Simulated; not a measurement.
# CH5BOSi: molecular dynamics (part 1 of 2)

CH5BOSi, computed with RKS r2SCAN-d3bj/def2-SVP.

The geometry comes from this level: PBE0-D4/def2-TZVP. Figures and captions count atoms from 1; the log counts them from 0 in places.

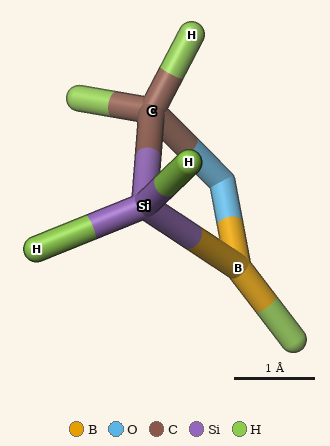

**Figure 1.** The structure as given in the input (stick view, seen at a tilt). Bond lengths as drawn: B–H 1.19 Å, B–O 1.36 Å, B–Si 2.02 Å, C–H 1.09 Å, C–O 1.46 Å, C–Si 1.92 Å and H–Si 1.49 Å.

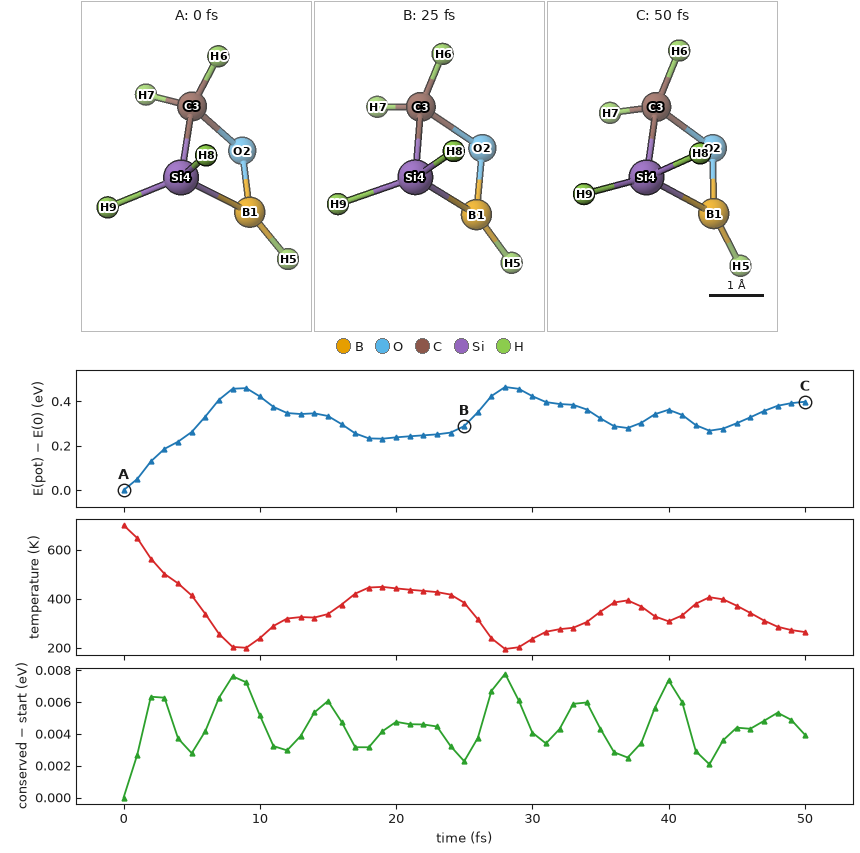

**Figure 2.** Frames of the molecular dynamics (ball-and-stick, seen at a tilt) above the curves, on which the letters mark them. The trajectory kept here has 51 frames over 50 fs. The temperature starts at 700 K, ranges from 195 to 700 K and averages 315 K over the second half. The potential energy ends 0.398 eV above its first value. The conserved quantity stays within 0.0078 eV. After an unweighted best fit of the last frame on the first, the root-mean-square displacement is 0.25 Å.

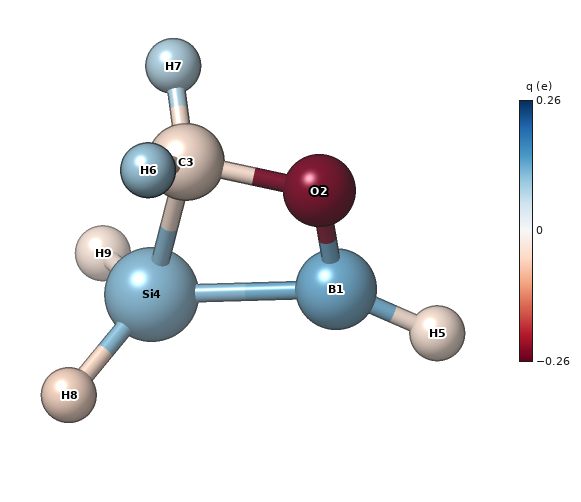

**Figure 3.** Mulliken charges, as the colour of each atom (ball-and-stick view, seen at a tilt; atoms are numbered from 1 in the order of the input). By element: B +0.14, O −0.25, C −0.04, Si +0.12 and H −0.06 to +0.09 e.

These pictures come from the run below.

The input:
```yaml
crystal:
  periodic: [false, false, false]
  atoms:
    - {symbol: B, position_ang: [-0.846590, 0.497843, -1.024404]}
    - {symbol: O, position_ang: [0.472124, 0.818132, -1.045611]}
    - {symbol: C, position_ang: [1.069966, 0.160420, 0.115661]}
    - {symbol: Si, position_ang: [-0.608902, -0.600570, 0.656411]}
    - {symbol: H, position_ang: [-1.592854, 0.901246, -1.864574]}
    - {symbol: H, position_ang: [1.851888, -0.519991, -0.226131]}
    - {symbol: H, position_ang: [1.517462, 0.918586, 0.760741]}
    - {symbol: H, position_ang: [-0.660173, -2.088595, 0.633957]}
    - {symbol: H, position_ang: [-1.114420, -0.133471, 1.976851]}
basis:
  gaussian: {orbitals: def2-SVP}
hamiltonian: {xc: {name: r2SCAN}, dispersion: d3bj}
md: {timestep: 1 fs, n_steps: 50, ensemble: nve, temperature: 700, initial_velocities: maxwell_boltzmann, seed: 733}
```

Launched with:
```bash
dft run in.yaml --threads 2 --pin off --events-out ev --progress --plain --max-ram 4352MiB
```

What the program printed:
```
Warning: the engine holds no damping parameters fitted to this dispersion correction and functional, so the run takes those fitted to r2scan beside the three-body term, which d3bj leaves out (hamiltonian.dispersion, under Limitations)
Functional definition: r2SCAN
  name "r2SCAN"
  cite "Furness, Kaplan, Ning, Perdew & Sun, J. Phys. Chem. Lett. 11, 8208 (2020) doi:10.1021/acs.jpclett.0c02405"
  cite "Furness, Kaplan, Ning, Perdew & Sun, J. Phys. Chem. Lett. 11, 9248 (2020) doi:10.1021/acs.jpclett.0c03077"
  parent r2scan
  parameter k0 = 0.174
  parameter k1 = 0.065
  parameter a1 = 4.9479
  exchange = r2scan_x(k0 = k0, k1 = k1, a1 = a1)
  correlation = r2scan_c
941 factors; their error is unknown
mean field evaluation 1: about -11706.4785 eV, gradient 4.2e1 eV
mean field evaluation 2: about -11694.9139 eV, gradient 8.3e1 eV
mean field evaluation 4: about -11710.5865 eV, gradient 5.4e0 eV
mean field evaluation 8: about -11710.6042 eV, gradient 1.8e-1 eV
mean field evaluation 16: about -11710.6043 eV, gradient 6.2e-6 eV
mean field -11710.60425616 eV, -430.3567686813 hartree, gradient 6.2e-6 eV, S^2 0.000000; 0 other end points of the search recorded, 0 dependent functions left out
the calculation of the forces begins
reference -11710.60426587 eV, -430.3567690380 hartree; 19, 19 occupied and 66, 66 virtual orbitals, 941 factors
md step     0: t =     0.00 fs  T =   700.0 K  F+E_penalty+E_count = -11710.64905509 eV  E_kin = 0.633374 eV  conserved = -11710.01568110 eV  (27 SCF iters)
these checks for a lower state are left out or cut short: starts, cluster_reference, orbital_swaps, neighbouring_geometries, increment
941 factors; their error is unknown
mean field -11710.55412755 eV, -430.3549264889 hartree, gradient 1.8e-5 eV, S^2 0.000000; 0 other end points of the search recorded, 0 dependent functions left out
the calculation of the forces begins
reference -11710.55413724 eV, -430.3549268449 hartree; 19, 19 occupied and 66, 66 virtual orbitals, 941 factors
md step     1: t =     1.00 fs  T =   647.6 K  F+E_penalty+E_count = -11710.59896552 eV  E_kin = 0.585968 eV  conserved = -11710.01299729 eV  (30 SCF iters, 3 dispersion substeps)
[... from here on the SCF iterations and repeated set-up lines of each step are left out, up to the last step ...]
md step     2: t =     2.00 fs  T =   563.9 K  F+E_penalty+E_count = -11710.51957675 eV  E_kin = 0.510230 eV  conserved = -11710.00934634 eV  (30 SCF iters, 3 dispersion substeps)
md step     3: t =     3.00 fs  T =   501.4 K  F+E_penalty+E_count = -11710.46306015 eV  E_kin = 0.453652 eV  conserved = -11710.00940827 eV  (30 SCF iters, 3 dispersion substeps)
md step     4: t =     4.00 fs  T =   462.7 K  F+E_penalty+E_count = -11710.43058831 eV  E_kin = 0.418618 eV  conserved = -11710.01196995 eV  (29 SCF iters, 3 dispersion substeps)
md step     5: t =     5.00 fs  T =   413.3 K  F+E_penalty+E_count = -11710.38689695 eV  E_kin = 0.374000 eV  conserved = -11710.01289676 eV  (30 SCF iters, 3 dispersion substeps)
md step     6: t =     6.00 fs  T =   338.1 K  F+E_penalty+E_count = -11710.31738197 eV  E_kin = 0.305877 eV  conserved = -11710.01150513 eV  (30 SCF iters, 3 dispersion substeps)
md step     7: t =     7.00 fs  T =   256.9 K  F+E_penalty+E_count = -11710.24185524 eV  E_kin = 0.232437 eV  conserved = -11710.00941830 eV  (30 SCF iters, 3 dispersion substeps)
md step     8: t =     8.00 fs  T =   203.6 K  F+E_penalty+E_count = -11710.19227679 eV  E_kin = 0.184215 eV  conserved = -11710.00806183 eV  (30 SCF iters, 3 dispersion substeps)
md step     9: t =     9.00 fs  T =   200.0 K  F+E_penalty+E_count = -11710.18940312 eV  E_kin = 0.180961 eV  conserved = -11710.00844163 eV  (30 SCF iters, 3 dispersion substeps)
md step    10: t =    10.00 fs  T =   239.2 K  F+E_penalty+E_count = -11710.22698840 eV  E_kin = 0.216467 eV  conserved = -11710.01052090 eV  (30 SCF iters, 3 dispersion substeps)
md step    11: t =    11.00 fs  T =   289.0 K  F+E_penalty+E_count = -11710.27393756 eV  E_kin = 0.261489 eV  conserved = -11710.01244878 eV  (30 SCF iters, 3 dispersion substeps)
md step    12: t =    12.00 fs  T =   319.3 K  F+E_penalty+E_count = -11710.30164074 eV  E_kin = 0.288921 eV  conserved = -11710.01271941 eV  (30 SCF iters, 3 dispersion substeps)
md step    13: t =    13.00 fs  T =   325.3 K  F+E_penalty+E_count = -11710.30611856 eV  E_kin = 0.294309 eV  conserved = -11710.01180966 eV  (30 SCF iters, 3 dispersion substeps)
md step    14: t =    14.00 fs  T =   323.4 K  F+E_penalty+E_count = -11710.30295139 eV  E_kin = 0.292616 eV  conserved = -11710.01033551 eV  (30 SCF iters, 3 dispersion substeps)
md step    15: t =    15.00 fs  T =   337.5 K  F+E_penalty+E_count = -11710.31501083 eV  E_kin = 0.305398 eV  conserved = -11710.00961298 eV  (30 SCF iters, 3 dispersion substeps)
md step    16: t =    16.00 fs  T =   376.5 K  F+E_penalty+E_count = -11710.35162236 eV  E_kin = 0.340693 eV  conserved = -11710.01092920 eV  (30 SCF iters, 3 dispersion substeps)
md step    17: t =    17.00 fs  T =   420.8 K  F+E_penalty+E_count = -11710.39329996 eV  E_kin = 0.380778 eV  conserved = -11710.01252150 eV  (30 SCF iters, 3 dispersion substeps)
md step    18: t =    18.00 fs  T =   445.8 K  F+E_penalty+E_count = -11710.41586885 eV  E_kin = 0.403346 eV  conserved = -11710.01252280 eV  (28 SCF iters, 3 dispersion substeps)
md step    19: t =    19.00 fs  T =   448.5 K  F+E_penalty+E_count = -11710.41728235 eV  E_kin = 0.405769 eV  conserved = -11710.01151367 eV  (30 SCF iters, 3 dispersion substeps)
md step    20: t =    20.00 fs  T =   442.3 K  F+E_penalty+E_count = -11710.41114424 eV  E_kin = 0.400219 eV  conserved = -11710.01092547 eV  (30 SCF iters, 3 dispersion substeps)
md step    21: t =    21.00 fs  T =   436.9 K  F+E_penalty+E_count = -11710.40636346 eV  E_kin = 0.395289 eV  conserved = -11710.01107427 eV  (29 SCF iters, 3 dispersion substeps)
md step    22: t =    22.00 fs  T =   432.1 K  F+E_penalty+E_count = -11710.40204998 eV  E_kin = 0.390960 eV  conserved = -11710.01109035 eV  (31 SCF iters, 3 dispersion substeps)
md step    23: t =    23.00 fs  T =   427.2 K  F+E_penalty+E_count = -11710.39774045 eV  E_kin = 0.386524 eV  conserved = -11710.01121669 eV  (31 SCF iters, 3 dispersion substeps)
md step    24: t =    24.00 fs  T =   417.1 K  F+E_penalty+E_count = -11710.38981223 eV  E_kin = 0.377362 eV  conserved = -11710.01244994 eV  (31 SCF iters, 3 dispersion substeps)
md step    25: t =    25.00 fs  T =   383.7 K  F+E_penalty+E_count = -11710.36054059 eV  E_kin = 0.347138 eV  conserved = -11710.01340294 eV  (31 SCF iters, 3 dispersion substeps)
md step    26: t =    26.00 fs  T =   316.2 K  F+E_penalty+E_count = -11710.29802123 eV  E_kin = 0.286087 eV  conserved = -11710.01193377 eV  (31 SCF iters, 3 dispersion substeps)
md step    27: t =    27.00 fs  T =   238.7 K  F+E_penalty+E_count = -11710.22497380 eV  E_kin = 0.215993 eV  conserved = -11710.00898122 eV  (31 SCF iters, 3 dispersion substeps)
md step    28: t =    28.00 fs  T =   195.0 K  F+E_penalty+E_count = -11710.18436000 eV  E_kin = 0.176457 eV  conserved = -11710.00790312 eV  (31 SCF iters, 3 dispersion substeps)
md step    29: t =    29.00 fs  T =   202.1 K  F+E_penalty+E_count = -11710.19247259 eV  E_kin = 0.182891 eV  conserved = -11710.00958111 eV  (32 SCF iters, 3 dispersion substeps)
md step    30: t =    30.00 fs  T =   236.5 K  F+E_penalty+E_count = -11710.22556574 eV  E_kin = 0.213963 eV  conserved = -11710.01160288 eV  (32 SCF iters, 3 dispersion substeps)
md step    31: t =    31.00 fs  T =   265.3 K  F+E_penalty+E_count = -11710.25231267 eV  E_kin = 0.240031 eV  conserved = -11710.01228170 eV  (30 SCF iters, 3 dispersion substeps)
md step    32: t =    32.00 fs  T =   275.9 K  F+E_penalty+E_count = -11710.26098130 eV  E_kin = 0.249604 eV  conserved = -11710.01137697 eV  (30 SCF iters, 3 dispersion substeps)
md step    33: t =    33.00 fs  T =   281.6 K  F+E_penalty+E_count = -11710.26462172 eV  E_kin = 0.254827 eV  conserved = -11710.00979497 eV  (30 SCF iters, 3 dispersion substeps)
md step    34: t =    34.00 fs  T =   305.1 K  F+E_penalty+E_count = -11710.28574398 eV  E_kin = 0.276036 eV  conserved = -11710.00970781 eV  (30 SCF iters, 3 dispersion substeps)
md step    35: t =    35.00 fs  T =   347.4 K  F+E_penalty+E_count = -11710.32574901 eV  E_kin = 0.314378 eV  conserved = -11710.01137081 eV  (31 SCF iters, 3 dispersion substeps)
md step    36: t =    36.00 fs  T =   384.7 K  F+E_penalty+E_count = -11710.36094317 eV  E_kin = 0.348107 eV  conserved = -11710.01283590 eV  (31 SCF iters, 3 dispersion substeps)
md step    37: t =    37.00 fs  T =   393.4 K  F+E_penalty+E_count = -11710.36908504 eV  E_kin = 0.355915 eV  conserved = -11710.01316955 eV  (27 SCF iters, 3 dispersion substeps)
md step    38: t =    38.00 fs  T =   368.4 K  F+E_penalty+E_count = -11710.34557552 eV  E_kin = 0.333328 eV  conserved = -11710.01224742 eV  (30 SCF iters, 3 dispersion substeps)
md step    39: t =    39.00 fs  T =   327.9 K  F+E_penalty+E_count = -11710.30674029 eV  E_kin = 0.296709 eV  conserved = -11710.01003160 eV  (31 SCF iters, 3 dispersion substeps)
md step    40: t =    40.00 fs  T =   307.9 K  F+E_penalty+E_count = -11710.28690116 eV  E_kin = 0.278586 eV  conserved = -11710.00831546 eV  (31 SCF iters, 3 dispersion substeps)
md step    41: t =    41.00 fs  T =   332.1 K  F+E_penalty+E_count = -11710.31015017 eV  E_kin = 0.300457 eV  conserved = -11710.00969365 eV  (30 SCF iters, 3 dispersion substeps)
md step    42: t =    42.00 fs  T =   379.6 K  F+E_penalty+E_count = -11710.35620301 eV  E_kin = 0.343432 eV  conserved = -11710.01277098 eV  (30 SCF iters, 3 dispersion substeps)
md step    43: t =    43.00 fs  T =   406.3 K  F+E_penalty+E_count = -11710.38123211 eV  E_kin = 0.367637 eV  conserved = -11710.01359486 eV  (30 SCF iters, 3 dispersion substeps)
md step    44: t =    44.00 fs  T =   397.6 K  F+E_penalty+E_count = -11710.37188135 eV  E_kin = 0.359795 eV  conserved = -11710.01208668 eV  (30 SCF iters, 3 dispersion substeps)
md step    45: t =    45.00 fs  T =   371.7 K  F+E_penalty+E_count = -11710.34761219 eV  E_kin = 0.336322 eV  conserved = -11710.01128980 eV  (30 SCF iters, 3 dispersion substeps)
md step    46: t =    46.00 fs  T =   342.1 K  F+E_penalty+E_count = -11710.32091745 eV  E_kin = 0.309556 eV  conserved = -11710.01136182 eV  (30 SCF iters, 3 dispersion substeps)
md step    47: t =    47.00 fs  T =   311.2 K  F+E_penalty+E_count = -11710.29247099 eV  E_kin = 0.281606 eV  conserved = -11710.01086471 eV  (29 SCF iters, 3 dispersion substeps)
md step    48: t =    48.00 fs  T =   285.8 K  F+E_penalty+E_count = -11710.26897230 eV  E_kin = 0.258621 eV  conserved = -11710.01035164 eV  (30 SCF iters, 3 dispersion substeps)
md step    49: t =    49.00 fs  T =   272.2 K  F+E_penalty+E_count = -11710.25713143 eV  E_kin = 0.246334 eV  conserved = -11710.01079778 eV  (31 SCF iters, 3 dispersion substeps)
these checks for a lower state are left out or cut short: starts, cluster_reference, orbital_swaps, neighbouring_geometries, increment
941 factors; their error is unknown
mean field -11710.20605779 eV, -430.3421351610 hartree, gradient 2.5e-5 eV, S^2 0.000000; 0 other end points of the search recorded, 0 dependent functions left out
the calculation of the forces begins
reference -11710.20606751 eV, -430.3421355183 hartree; 19, 19 occupied and 66, 66 virtual orbitals, 941 factors
941 factors; their error is unknown
mean field evaluation 416: about -11710.2061 eV, gradient 3.0e-4 eV
mean field -11710.20605779 eV, -430.3421351610 hartree, gradient 2.5e-5 eV, S^2 0.000000; 1 other end points of the search recorded, 0 dependent functions left out
the calculation of the forces begins
reference -11710.20606751 eV, -430.3421355183 hartree; 19, 19 occupied and 66, 66 virtual orbitals, 941 factors
md step    50: t =    50.00 fs  T =   264.2 K  F+E_penalty+E_count = -11710.25081026 eV  E_kin = 0.239081 eV  conserved = -11710.01172921 eV  (26 SCF iters, 3 dispersion substeps)
Total energy: -11710.25081998 eV, -430.3437801411 hartree
Atom 0 at    -0.851495     0.547476    -1.014541 Å, force     0.183587     0.706985     0.844930 eV/Å
Atom 1 at     0.500864     0.724678    -1.118171 Å, force    -0.783351    -0.434161     0.133892 eV/Å
Atom 2 at     1.065506     0.206399     0.148478 Å, force     0.527947    -0.193807    -0.814909 eV/Å
Atom 3 at    -0.617124    -0.584127     0.688689 Å, force     0.124531    -1.148395    -1.686166 eV/Å
Atom 4 at    -1.645595     1.133883    -1.705834 Å, force     0.047673    -0.270966    -0.289335 eV/Å
Atom 5 at     2.008073    -0.369437    -0.151412 Å, force    -0.950359     0.706894     0.935696 eV/Å
Atom 6 at     1.201844     1.108880     0.751042 Å, force     0.902253     0.028347     0.211630 eV/Å
Atom 7 at    -0.561048    -1.987791     0.100581 Å, force     0.014304     0.179566     0.135246 eV/Å
Atom 8 at    -1.122718    -0.862729     2.042013 Å, force    -0.066584     0.425536     0.529016 eV/Å
Dipole moment:     0.082232     0.012781     0.284545 e Å
```

Trajectory as extended XYZ (Å, eV, eV/Å), 23 of the 51 frames kept, from step=0 to step=50:
```
9
Properties=species:S:1:pos:R:3:forces:R:3 step=0 time_fs=0.0 energy=-11710.64905 temperature=700.0
B    -0.8466    0.4978   -1.0244    0.0657  -0.0767   0.1338
O     0.4721    0.8181   -1.0456    0.0668   0.1650  -0.2175
C     1.0700    0.1604    0.1157   -0.1710  -0.0255  -0.0203
Si   -0.6089   -0.6006    0.6564   -0.2213  -0.0935   0.0607
H    -1.5929    0.9012   -1.8646   -0.1786   0.1011  -0.2078
H     1.8519   -0.5200   -0.2261    0.2806  -0.2053  -0.0936
H     1.5175    0.9186    0.7607    0.1786   0.2336   0.2075
H    -0.6602   -2.0886    0.6340    0.0101  -0.1378   0.0080
H    -1.1144   -0.1335    1.9769   -0.0310   0.0390   0.1294
9
Properties=species:S:1:pos:R:3:forces:R:3 step=2 time_fs=2.0 energy=-11710.51958 temperature=563.9
B    -0.8626    0.4926   -1.0248    1.6510  -0.1113   1.0579
O     0.4832    0.8094   -1.0471   -0.9528  -0.1263  -0.4743
C     1.0662    0.1524    0.1141   -0.5530   1.4882   0.8743
Si   -0.6033   -0.5929    0.6526   -0.3308  -0.8196  -0.2018
H    -1.5931    0.9694   -1.7712   -0.9660   0.5118  -1.1202
H     1.8588   -0.4856   -0.2087    1.0217  -0.6572  -0.1783
H     1.4256    0.9712    0.7890    0.1916  -0.6029  -0.2917
H    -0.6592   -2.0898    0.6625    0.0413  -0.0285  -0.1381
H    -1.1438   -0.2108    1.9630   -0.1031   0.3459   0.4722
```

Cost: the run behind this (9 atoms in its input) needed 1.9 min on 2 threads of Arm Neoverse V1. The host was shared with other jobs. The program was a development build.
